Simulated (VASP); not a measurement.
# Se: electron bands

Se in the trigonal space group P3₁21; a = 4.366 Å and c = 4.954 Å. The bands below were taken from a PBE calculation by VASP (10 × 10 × 8 k-points). Zero is the top of the valence band.

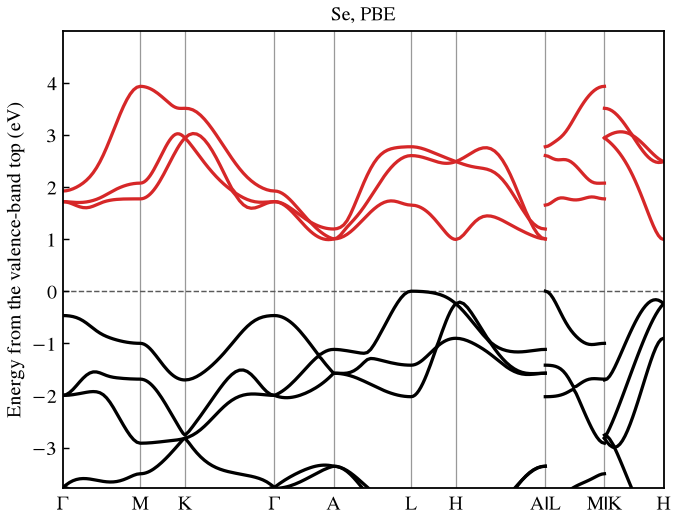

On the lines shown, the highest filled state is at L, the lowest empty one between A and Γ (about 9 % of the way from A). That makes an indirect gap of 0.99 eV. Vertical transitions start at 1.20 eV, between H and L (about 9 % of the way from H). Another minimum, at H, lies only 4 meV higher. Gaps from PBE tend to fall short of measured ones, often by a third or more. The run leaves out spin–orbit coupling, which splits some of these bands by up to a few tenths of an eV.

Run time: 22 s on 4 MPI ranks of Intel Xeon 6975P-C (Granite Rapids), shared host (VASP, SCF and bands, PBE, Se, 3 atoms, k-mesh 10×10×8, cutoff 400 eV).
